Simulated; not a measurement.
**BH4O (doublet): trial inputs and their diagnosis at distance B1–H4 along a hydrogen transfer = 1.291 Å**

2 inputs are run for BH4O (doublet) as typed; the log has to tell whether the result can be used and what must change.

The runs use an electronic-structure code, Gaussian basis; the settings change from run to run.

### Step 1. The geometry

The geometry derives from fragments relaxed apart (PBE0/def2-TZVP) and kept rigid, so it is no stationary point. A hydrogen atom is moved between rigid fragments.

6 atoms, charge 0, spin multiplicity 2.

Atoms are counted from 1 here; the program's logs count them from 0.

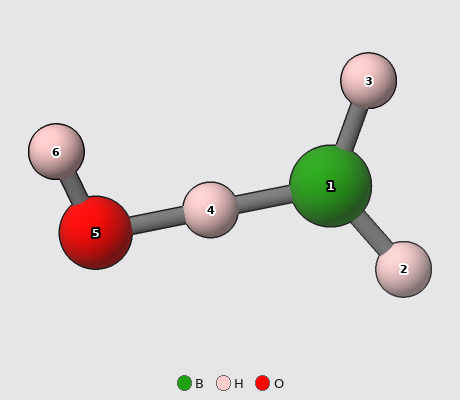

The structure; boron green, hydrogen pink, oxygen red; atoms are numbered from 1 in the order of the file.

### Step 2. Try 1

File in.yaml:

```yaml
crystal:
  periodic: [false, false, false]
  atoms:
    - {symbol: B, position_ang: [-1.403783, 0.030718, 0.000000]}
    - {symbol: H, position_ang: [-2.000516, 1.064290, 0.000000]}
    - {symbol: H, position_ang: [-2.000517, -1.002853, 0.000000]}
    - {symbol: H, position_ang: [-0.112783, 0.030718, 0.000000]}
    - {symbol: O, position_ang: [1.121217, 0.030718, 0.000000]}
    - {symbol: H, position_ang: [1.373076, -0.909232, 0.000000]}
basis:
  gaussian: {orbitals: 6-31G}
magnetization: {spin_polarized: false, initial_magnetization: 1}
correlation: {method: sc_nevpt2, electrons: outside_noble_gas, active_space: {window: {electrons: 7, orbitals: 4}}}
accuracy: high
output: {forces: true}
```

Launch:

```bash
$ dft run in.yaml --threads 1 --pin off --events-out ev --progress --plain --max-ram 2393MiB
```

Standard output:

```text
Functional definition: HF
  name "HF"
  cite "Fock, Z. Phys. 61, 126 (1930) doi:10.1007/BF01340294"
  parent pbe
  exchange = exact_x
  correlation = 0
581 factors; integrals over basis functions are off by at most 3.8e-9 eV
mean field evaluation 1: about -2763.7504 eV, gradient 3.1e1 eV
mean field evaluation 2: about -2763.7486 eV, gradient 3.1e1 eV
mean field evaluation 4: about -2766.8059 eV, gradient 2.5e0 eV
mean field evaluation 8: about -2766.9748 eV, gradient 4.3e-1 eV
mean field evaluation 16: about -2766.9790 eV, gradient 2.1e-8 eV
mean field -2766.97902655 eV, -101.6846037001 hartree, gradient 2.7e-8 eV, S^2 0.750000; 2 other end points of the search recorded, 0 dependent functions left out
reference -2766.97902655 eV, -101.6846037001 hartree; 9, 8 occupied and 17, 18 virtual orbitals, 581 factors
state -2766.97902655 eV, -101.6846037001 hartree
state -2766.97902655 eV, -101.6846037001 hartree; corrected -2771.71331010 eV, -101.8585854113 hartree
WARN: 3 active orbitals are nearly empty or full. The corrections depend on them more than the energy does, and are more stable in an active space without them
the calculation of the forces begins
Error: an active orbital is full or empty, and SC-NEVPT2 has no forces then: leave it out of the active space
```

Wall time 0.54 s (1 thread of Intel Xeon Platinum 8488C, shared host).

Diagnosis: The run stopped with an error. It says: «an active orbital is full or empty, and SC-NEVPT2 has no forces then: leave it out of the active space». Cure: drop the forces, or choose an active space whose orbitals are all partly filled.

### Step 3. Try 2

File in.yaml:

```yaml
crystal:
  periodic: [false, false, false]
  atoms:
    - {symbol: B, position_ang: [-1.403783, 0.030718, 0.000000]}
    - {symbol: H, position_ang: [-2.000516, 1.064290, 0.000000]}
    - {symbol: H, position_ang: [-2.000517, -1.002853, 0.000000]}
    - {symbol: H, position_ang: [-0.112783, 0.030718, 0.000000]}
    - {symbol: O, position_ang: [1.121217, 0.030718, 0.000000]}
    - {symbol: H, position_ang: [1.373076, -0.909232, 0.000000]}
basis:
  gaussian: {orbitals: "6-31G*", point_charges: [{charge: -1.00, position_ang: [5.126, -0.337, -0.364]}]}
magnetization: {spin_polarized: false, initial_magnetization: 2}
correlation: {active_space: {window: {electrons: 1, orbitals: 2}}}
```

The command is unchanged.

Standard output:

```text
Error: a molecule whose nuclei and cores have a total charge of 17 cannot have a net charge of 0 together with 2 unpaired electrons
```

Run time: 0.03 s. Hardware: 1 thread of Intel Xeon Platinum 8488C, shared host.

What is wrong: The run was refused. The number of unpaired electrons doesn't fit the electron count. Fix: make charge and initial_magnetization agree.

### Step 4. Summary

| try | level | ended | cause | time |
| --- | --- | --- | --- | --- |
| 1 | NEVPT2(7,4)/6-31G | stopped by an error | an active orbital is full or empty, and SC-NEVPT2 has no forces then: leave it out of the active space | 0.54 s |
| 2 | CASSCF(1,2)/6-31G* | refused | the number of unpaired electrons doesn't fit the electron count | 0.03 s |

1 stopped by an error, 1 refused.
